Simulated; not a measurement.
# Phonons of AlN (F-43m) against volume, part 3 of 3

Aim: how do the optical modes of AlN (F-43m) move with volume?

DFT LDA, scalar-relativistic, plane waves, PAW; PAW set soft_1.

So far, mean static dielectric tensor (ions relaxed, fixed cell): step 4 (zone-centre response at rest) 8.36; step 6 (volume ratio 1.06) 8.95.

### Step 7. Ground state of a member: 0.9 times the volume at rest

The cell is set to 0.9 times the volume at rest; symmetry leaves nothing else free, so this is a single point.

Contents of input.yaml:

```yaml
crystal:
  lattice:
    - [0.0, 2.0961205232, 2.0961205232]
    - [2.0961205232, 0.0, 2.0961205232]
    - [2.0961205232, 2.0961205232, 0.0]
  atoms:
    - { symbol: "N", position: [0.25, 0.25, 0.25] }
    - { symbol: Al, position: [0.0, 0.0, 0.0] }
kpoints:
  mp_grid: { grid: [12, 12, 12] }
hamiltonian:
  xc: lda
  pseudopotentials: { kind: paw, paw: { folder: soft_1 }, xc_functional: pbe }
scf:
  occupations: { method: fixed }
output:
  forces: true
  stress: true
  eigenvalues: true
```

Command:

```bash
> dft run input.yaml --threads 4 --pin off --max-ram 10240MiB --backend cpu --events-out ev --progress --plain --runs-dir out
```

Numbers of over 12 decimals in the logs are rounded to 6 here.

Log:

```text
[...]
Crystal: 2 atoms, lattice volume = 18.420 Å³
Basis set: ecut = 420 eV, 339 PW (Γ)
Bands: 8, of which v1, the nominal top of the filled ones, is band 4 counted from 1 (3 counted from 0)
Symmetry: 24 space group operations
[...]
k-points: 72 of 1728 (time reversal used)
[...]
Free energy (F): -889.651975 eV
[...]
Internal energy: -889.651975 eV  (E = F + TS)
E sigma→0 (E₀):  -889.651975 eV
Fermi energy:    8.021163 eV
[...]
--- Stress (GPa, compression-positive) ---
       27.143058       0.000000      -0.000000
       -0.000000      27.143058       0.000000
       -0.000000       0.000000      27.143058
  P = ⅓ Tr σ = 27.1431 GPa (271.431 kbar)
--- Band table (eV; the first three rows and the last of 72) ---
[...]
[key lines of the parts left out:]
SCF converged after 7 iterations
```

Run time: 0.45 s. Hardware: 4 threads of AMD EPYC 7B13 (Zen 3), shared host; peak memory 0.32 GiB; 1.2 s of CPU time.

Numbers from this step:

```
pressure          : 27.14 GPa
gap on the k-mesh : 3.290 eV
volume per atom   : 9.210 Å³
```

The forces vanish by symmetry, at a pressure of 27.14 GPa.

### Step 8. Modes of this member: 0.9 times the volume at rest

The zone-centre modes follow for 0.9 times the volume at rest, with the response to a field.

input.yaml, as its differences from that of step 7:

```diff
@@ -16,4 +16,6 @@
 output:
-  forces: true
-  stress: true
   eigenvalues: true
+phonons:
+  method: dfpt
+  dielectric: true
+  rigid_motions: translations
```

Log:

```text
[...]
Crystal: 2 atoms, lattice volume = 18.420 Å³
Basis set: ecut = 420 eV, 339 PW (Γ), exchange–correlation on 40×40×40 points (8 copies of the dense FFT grid, shifted against one another)
Bands: 8, of which v1, the nominal top of the filled ones, is band 4 counted from 1 (3 counted from 0)
Symmetry: 24 space group operations
k-points: 280 of 1728 (irreducible under 4 space group operations, time reversal used)
[...]
optical modes at Γ + LO–TO along q̂ = [1.0000, 0.0000, 0.0000]:
      ω (cm⁻¹)  modes    IR ((D/Å)²/amu)
[...]
optical modes at Γ + LO–TO along q̂ = [0.0000, 1.0000, 0.0000]:
      ω (cm⁻¹)  modes    IR ((D/Å)²/amu)
        770.18      2            32.0504
       1007.60      1            16.0252
  optical modes at Γ + LO–TO along q̂ = [0.0000, 0.0000, 1.0000]:
      ω (cm⁻¹)  modes    IR ((D/Å)²/amu)
        770.18      2            32.0504
       1007.60      1            16.0252
[key lines of the parts left out:]
SCF converged after 8 iterations
Free energy (F): -889.651976 eV
Fermi energy:    8.021131 eV
```

The job ended after 4.3 s (4 threads; peak memory 0.47 GiB; 15 s of CPU time).

This step gave:

| Property | Result |
| --- | --- |
| sum-rule residual before enforcement | 8.20e-5 eV/Å² |
| miss of the charge sum rule | 3.67e-6 e |
| highest optical mode at the zone centre (no LO-TO term) | 770.2 cm⁻¹ |
| lowest optical zone-centre mode | 770.2 cm⁻¹ |
| mean high-frequency dielectric constant | 4.396 |
| largest Born charge (third of the trace) | -2.531 e |
| mean static dielectric constant | 7.524 |
| top of the zone-centre spectrum with the field | 1008 cm⁻¹ |

Without the LO-TO term. Patterns of degenerate modes are one choice out of their space. Modes at Γ, with each element's share of the kinetic energy:

```tsv
mode	frequency (cm⁻¹)	symmetry	N %	Al %
1	0.0	acoustic	34	66
2	0.0	acoustic	34	66
3	0.0	acoustic	34	66
4	770.2	T2	66	34
5	770.2	T2	66	34
6	770.2	T2	66	34
```

Transverse modes. Infrared lines, with heights relative to the strongest:

```tsv
position (cm⁻¹)	label	relative intensity
770	T2	100
```

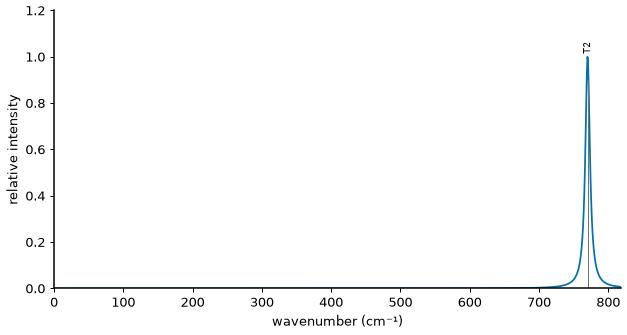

The infrared spectrum, broadened with Lorentzians of width 8 cm⁻¹; bars mark the lines.

The optical mode without the LO-TO term lies at 770.2 cm⁻¹.

For the mean static dielectric tensor (ions relaxed, fixed cell), step 4 gave 8.36; this run, with volume ratio 0.9, gives 7.52 (-10 %).

### Step 9. The series together

The members are set side by side, also those not shown above.

Each row is one cell with its response, relaxed at fixed volume as far as symmetry leaves anything free; energies are extrapolated to zero smearing, and E0 is that at rest; shape and atoms are relaxed in each cell where symmetry leaves them free. State of the crystal along the series:

```tsv
volume ratio	V (Å³/atom)	pressure (GPa)	E - E0 (meV/atom)	gap on mesh (eV)	ε∞	ε0	largest Born charge in size, a third of the trace (e)	top mode with the field, highest of q along x, y and z (cm⁻¹)
0.9	9.21	27.14	79.63	3.29	4.396	7.524	2.531	1008
0.92	9.414	20.6	49.2	3.282	4.421	7.677	2.534	985
0.94	9.619	14.67	26.74	3.274	4.448	7.837	2.536	963.2
0.96	9.824	9.295	11.49	3.267	4.476	8.003	2.539	942.2
0.98	10.03	4.423	2.767	3.258	4.507	8.176	2.542	921.9
0.99	10.13	2.158	0.6826	3.254	4.523	8.265	2.543	912
1	10.23	8.68e-4	0	3.25	4.539	8.357	2.544	902.3
1.02	10.44	-4.006	2.617	3.24	4.573	8.545	2.547	883.3
1.04	10.64	-7.644	10.09	3.23	4.609	8.741	2.55	864.9
1.06	10.85	-10.94	21.97	3.22	4.647	8.945	2.552	847.1
```

Without the LO-TO term; each mode is tracked from rest by its pattern, and modes that stay within 0.3 cm⁻¹ of each other stand once; shape and atoms are relaxed in each cell where symmetry leaves them free. Optical modes along the series:

```tsv
V (Å³/atom)	mode 4 T2 (cm⁻¹)
9.21	770.2
9.414	747.5
9.619	725.7
9.824	704.7
10.03	684.5
10.13	674.6
10.23	665
10.44	646.2
10.64	628.1
10.85	610.6
```

From cubic fits (parabolas where under five rows exist) of ln ω and P against ln V through the rows within about 4 % of rest: γ = −d ln ω / d ln V and dω/dP = γ ω / B. Slopes at rest:

```tsv
mode	fitted frequency at rest (cm⁻¹)	Grüneisen parameter γ	dω/dP (cm⁻¹/GPa)
mode 4 T2	665	1.43	4.54
longitudinal mode	902.3	1.07	4.58
```

### Step 10. Summary of results

* members: 10
* highest optical mode at the zone centre (no LO-TO term), at rest: 665.0 cm⁻¹
* bulk modulus at rest: 210 GPa
* mode 4 T2, γ: 1.43
* longitudinal mode, γ: 1.07

The series spans -10.9 to 27.1 GPa, and the slope at rest gives a bulk modulus of 210 GPa. The transverse optical mode has γ = 1.43 and moves by 4.5 cm⁻¹ for each GPa, the longitudinal one has γ = 1.07 and moves by 4.6. ε∞ is 4.54 at rest, with d ln ε∞ / d ln V = 0.37. One k mesh and one cutoff serve the ground states and modes of all volumes; the field response picks its own mesh. These are harmonic frequencies at zero temperature: anharmonic shifts, linewidths and thermal expansion are left out. The PAW files were made for PBE; the program adapts parts of them to the functional of the run, but their partial waves stay those of PBE, an approximation that was not tested in this session. Only the zone centre was solved, so an instability at another wavevector cannot show here.

[Logs are printed without paths, hosts, clocks, repeated set-up lines and the standing remarks that a program may print on its own settings, such as how far it seeks lower states.]

[Hosts, paths, dates, database ids (printed as entryN), source tags and the programs' standing remarks are cut or masked in the printed files.]
